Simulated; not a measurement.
**Geometry relaxation, with input and output: GaAs (part 1 of 2)**

The run: geometry relaxation of GaAs (2 atoms in the cell). Method and program: DFT LDA, scalar-relativistic, plane waves, PAW, no spin polarisation.

The structure derives from a Materials Project entry.

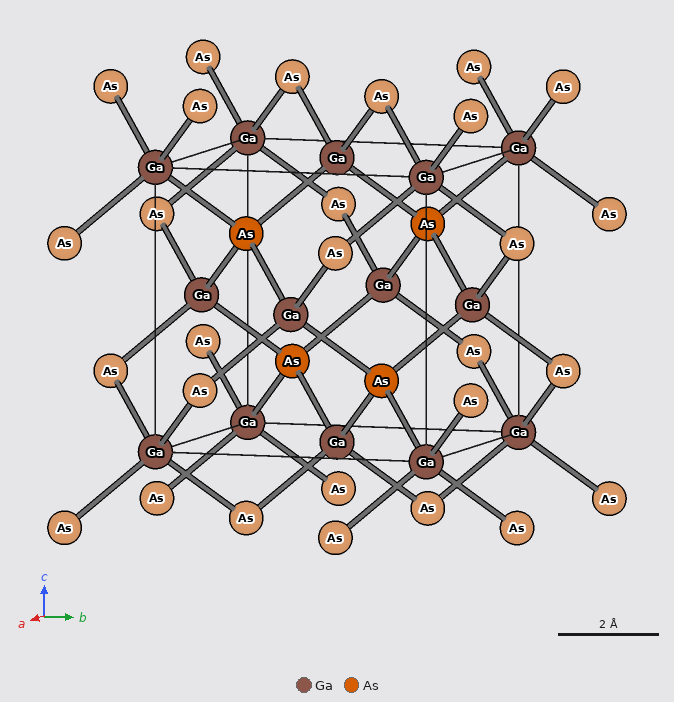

The starting structure (ball-and-stick view of the cell 4 times as large as that of the calculation, set on its symmetry axes, seen slightly off an axis; neighbours outside the cell are drawn fainter).

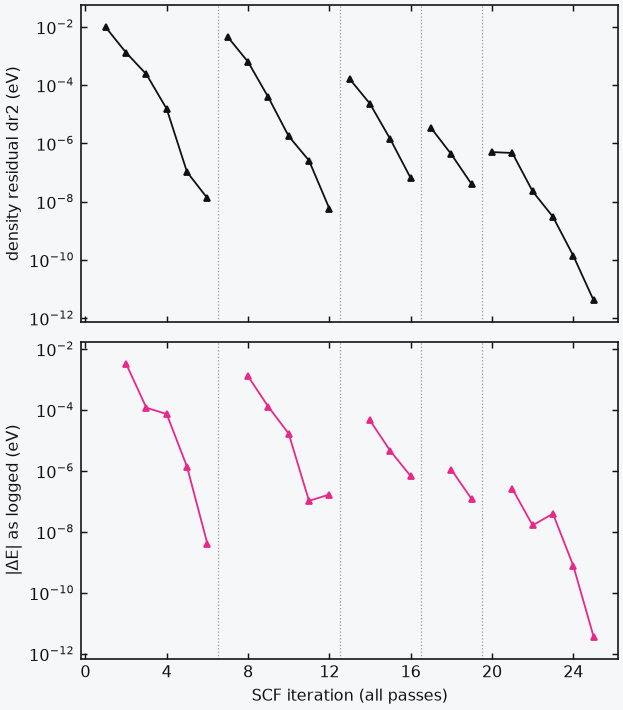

Convergence of the self-consistent field: density residual dr2 and size of the energy change against the SCF iteration. The dotted lines part the SCF passes of the relaxation: geometry steps, rejected trials and re-solves on a re-selected basis. The 5 passes take 3 to 6 iterations each, 25 in all.

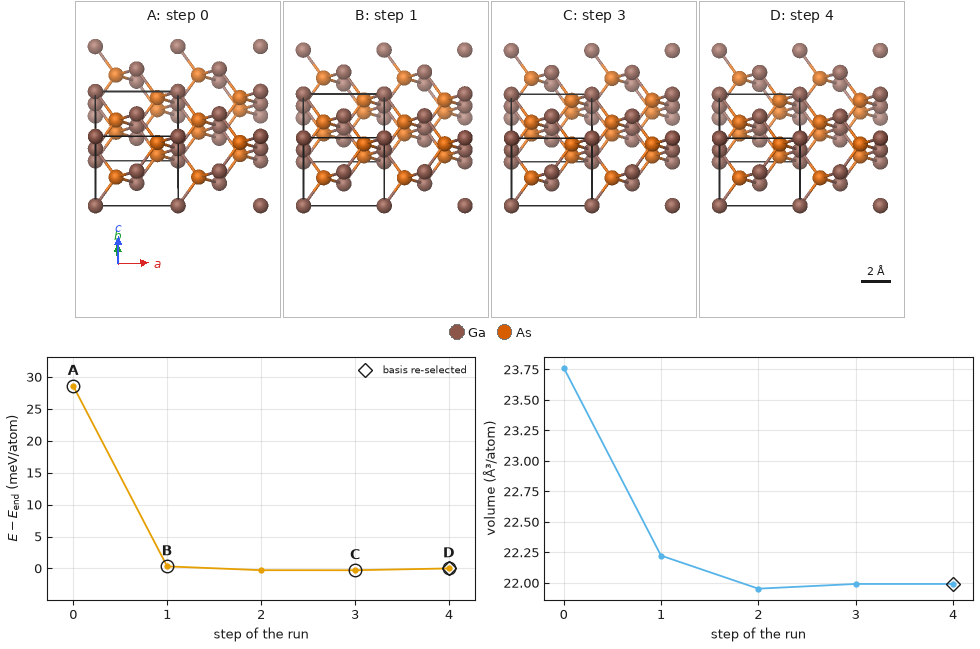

Frames of the relaxation (ball-and-stick view of the cell 4 times as large as that of the calculation, set on its symmetry axes, repeated 2 × 2 × 1, seen at an oblique angle) above the curves, on which the letters mark them (the first geometry is step 0 here and step 1 in the log).

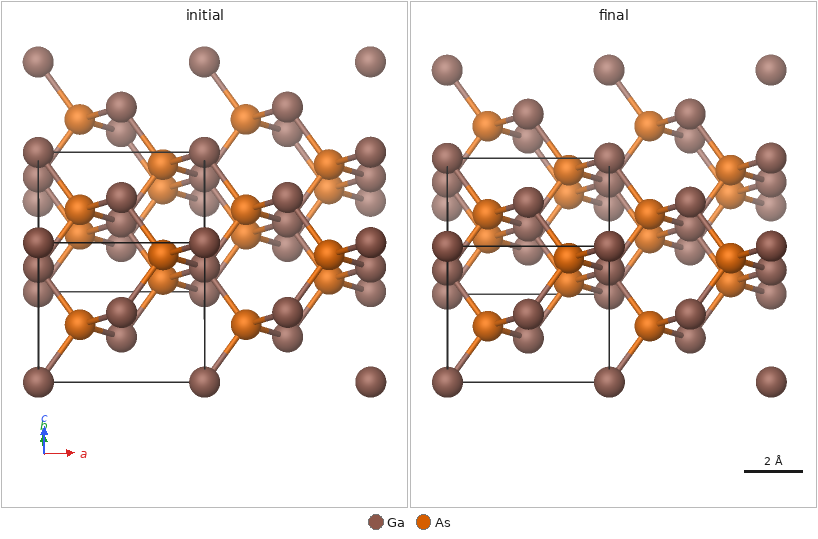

Before (left) and after (right) the relaxation, at one scale (ball-and-stick view of the cell 4 times as large as that of the calculation, set on its symmetry axes, repeated 2 × 2 × 1, seen at an oblique angle). No atom moves by more than 0.005 Å relative to the cell. The volume changes by −7.5 %, with a = b = c 5.750 → 5.603 Å (−2.6 %). Among the contacts that change: Ga1–As2 2.490 → 2.426 Å. The space group stays F-43m (No. 216). After 3 geometry steps the energy has fallen by 28.9 meV per atom. All forces vanish by symmetry, so only the cell relaxes. The pressure goes from −4.78 to −0.01 GPa. A last SCF at the same geometry on a re-selected plane-wave basis shifts the energy by +0.3 meV per atom. (Atoms are counted from 1 in the order of the input.)

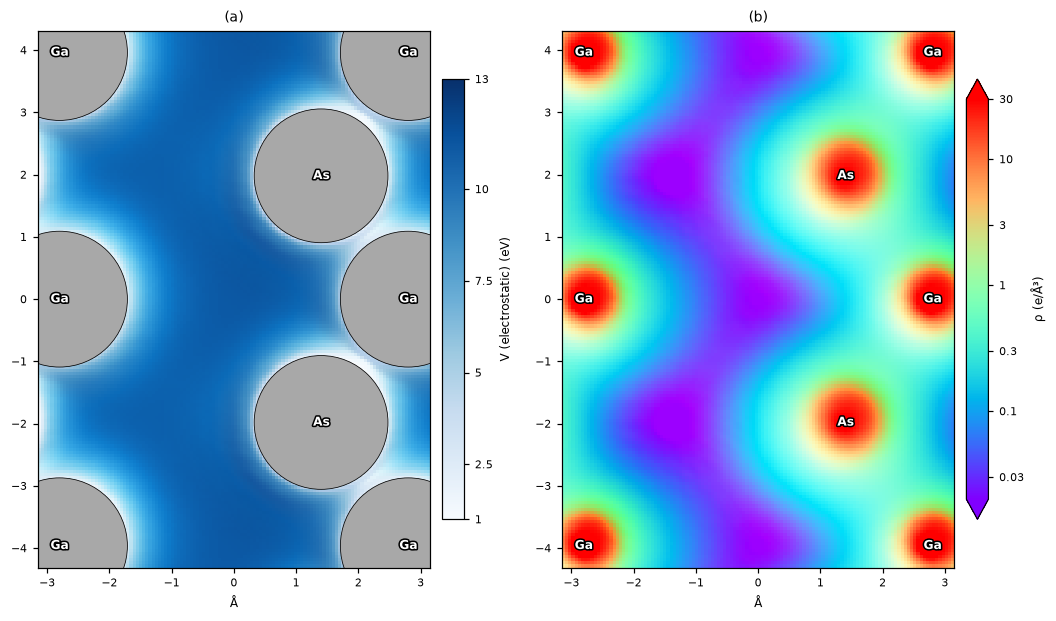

(a) electrostatic potential energy of an electron; (b) valence electron density on the (101) plane of the conventional cell. Grey discs, where drawn, cover atomic cores. The section cuts through Ga and As sites. Ga–As (2.43 Å): ρ at the midpoint is about 0.51 e/Å³. Away from the nuclei the density in this plane falls to 0.02 e/Å³ at its lowest. Outside the cores the potential energy rises away from the atoms and is highest about 2.4 Å from the nearest atoms; outside the discs it spans about 11 eV, and its zero is arbitrary. The fields are those of the smooth PAW valence density.

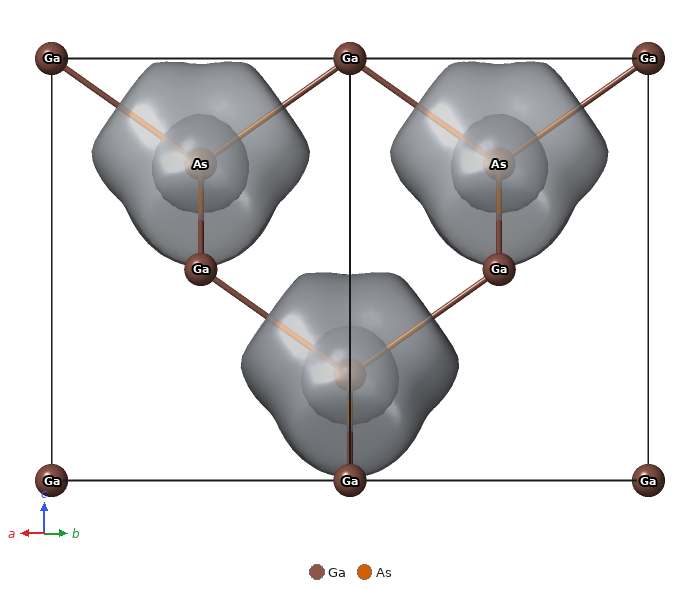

Isosurface of the electron localisation function at 0.55 (grey), seen along [110]. Core shells and regions of very low density are left out. Sticks mark near contacts. The outline is the cell set on symmetry axes.

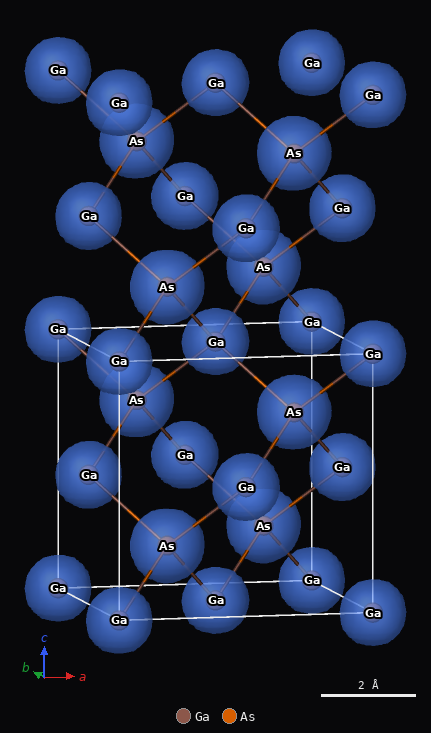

Isosurface of the valence pseudo-density at 1 e/Å³ (blue), seen slightly off an axis. Sticks mark near contacts. The outline is the cell set on symmetry axes. At this value the density breaks into separate islands; it holds about 70 % of the electrons treated as valence (semicore included). It is pinched off along the Ga–As (2.43 Å) contacts. On the grid the lowest density along these lines, outside the cores, is 0.49 e/Å³ (Ga–As, 2.43 Å).

The input and output of the run follow.

Input:
```yaml
crystal:
  lattice:
    - [0.0, 2.87509105, 2.87509105]
    - [2.87509105, 0.0, 2.87509105]
    - [2.87509105, 2.87509105, 0.0]
  atoms:
    - { symbol: Ga, position: [0.0, 0.0, 0.0] }
    - { symbol: As, position: [0.75, 0.75, 0.75] }
basis:
  ecutwfc: 420
kpoints:
  mp_grid: { grid: [12, 12, 12] }
hamiltonian:
  xc: lda
scf:
  occupations: { method: gaussian, width: 0.1 }
output:
  forces: true
  stress: true
  eigenvalues: true
  write_density: true
  write_potential: true
  elf: true
  volumetric_format: npy
relax:
  adjacent_minimum: "off"
  f_tol: 0.005
  max_steps: 80
  cell: { stress_tol: 0.05 }
```

Launched with:
```bash
dft run input.yaml --threads 8 --pin off --max-ram 20480MiB --backend cpu --events-out ev --progress --plain --runs-dir out
```

Log:
```
Engine: dft, x86_64-unknown-linux-gnu
Pseudopotentials: kind: paw
Pseudopotential: Ga, paw, valence charge 13, recommended cutoff 420 eV (normal), Ga.paw
Pseudopotential: As, paw, valence charge 15, recommended cutoff 420 eV (normal), As.paw
Functional definition: SPW92
  exchange = slater_x
  correlation = pw_c
Crystal: 2 atoms, lattice volume = 47.532 Å³
Basis set: ecut = 420 eV, 941 PW (Γ)
Bands: 18, of which v1, the nominal top of the filled ones, is band 14 counted from 1 (13 counted from 0)
Symmetry: 24 space group operations
Space group: F-43m (ITA 216), of the structure as read, at distance tolerance 3.6e-5 Å
k-points: 72 of 1728 (time reversal used)
Non-local potential: Ga, projectors of the file, l = 0: 2, l = 1: 2, l = 2: 3, l = 3: 1
Non-local potential: As, projectors of the file, l = 0: 2, l = 1: 2, l = 2: 3, l = 3: 1
PAW form: soft (Blöchl's): semilocal exchange-correlation on the pseudo side does not see the compensation charge
PAW frozen core: Ga, regenerated for the run's functional, and the local potential with it (the file was generated under x = pbe(κ = 0.804, μ = 0.2195149727645171), c = pbe(β = 0.06672455060314922))
PAW frozen core: As, regenerated for the run's functional, and the local potential with it (the file was generated under x = pbe(κ = 0.804, μ = 0.2195149727645171), c = pbe(β = 0.06672455060314922))
PAW one-centre angular grid: Ga, 590 points (default); XC on 64 Gauss nodes
PAW one-centre angular grid: As, 590 points (default); XC on 64 Gauss nodes
Initial density: superposition of atomic densities (neutral atoms: chi_scale 0, normalization atom), corrected by the library's trained network
Initial wavefunctions: pseudopotential atomic-orbital guess
Functional: x = slater, c = lda
SCF iter   1: F=—  HF=-8481.243874 eV  |F-HF|=—  |Δ(HF+E_count)|=         —  Δρ=5.30e-3  dr2=9.72e-3  ethr=1.77e-3  ⟨swp⟩=5.3  Hψ=6030  notcnv=0
preconditioner: auto → none  [insulator: Δε(μ)=0.676 eV  Ē_g=15.226 eV  σ=0.100 eV  W_gap=0.77  n_scr=14 (ndim 8)  ℏωp=22.9 eV  f_vac=0.105  D(μ)=0.03/eV (n_scr^D=0)  ε∞_Penn≈3.3]
SCF iter   2: F=—  HF=-8481.240563 eV  |F-HF|=—  |Δ(HF+E_count)|=   3.31e-3  Δρ=2.58e-3  dr2=1.31e-3  ethr=3.47e-5  ⟨swp⟩=2.2  Hψ=2557  notcnv=0
SCF iter   3: F=—  HF=-8481.240445 eV  |F-HF|=—  |Δ(HF+E_count)|=   1.18e-4  Δρ=8.04e-4  dr2=2.37e-4  ethr=4.69e-6  ⟨swp⟩=2.0  Hψ=1930  notcnv=0
SCF iter   4: F=—  HF=-8481.240372 eV  |F-HF|=—  |Δ(HF+E_count)|=   7.32e-5  Δρ=2.70e-4  dr2=1.53e-5  ethr=8.46e-7  ⟨swp⟩=2.0  Hψ=1943  notcnv=0
SCF iter   5: F=—  HF=-8481.240371 eV  |F-HF|=—  |Δ(HF+E_count)|=   1.37e-6  Δρ=2.01e-5  dr2=1.04e-7  ethr=5.46e-8  ⟨swp⟩=2.0  Hψ=1798  notcnv=0
SCF iter   6: F=-8481.240371 eV  HF=-8481.240371 eV  |F-HF|=2.54e-8  |Δ(HF+E_count)|=   4.11e-9  Δρ=7.24e-6  dr2=1.32e-8  ethr=3.57e-10  ⟨swp⟩=8.6  Hψ=9348  notcnv=0
SCF 1 converged in 6 iterations: F = -8481.240371 eV  dr2 = 1.32e-8
  greatest PAW one-centre occupation: 0.999 electrons in one spin orbital (limit 2), on the As atom at site 1 (counted from 0), in its partial waves of l = 2
relax step   1: F+E_penalty+E_count = -8481.24037065 eV  Δ(F+E_penalty+E_count) = +0.000e0 eV  max|allowed force component| = 1.388e-16 eV/Å  Δτ_max = 0.0000 Å  P = -4.782 GPa  Ω = 47.532 Å³  (6 SCF iters, dr2 threshold 1.00e-7 eV, accepted)
Crystal: 2 atoms, lattice volume = 44.449 Å³
Basis set: ecut = 420 eV, 893 PW (Γ)
Initial density: handed on by an earlier stage of this run
Initial wavefunctions: those handed on with the density
iter 1 solved again at ethr=1.61e-5 eV; its pass at ethr=3.10e-3 eV (dr2=4.51e-3 eV) is discarded
```

The LDA cell relaxation behind this (2 atoms in its input) took 18 s on 8 threads of Intel Xeon at 2.5 GHz (Skylake/Cascade Lake), with a peak memory of 0.51 GiB. The host was shared, so the time is rough. The program was a development build.
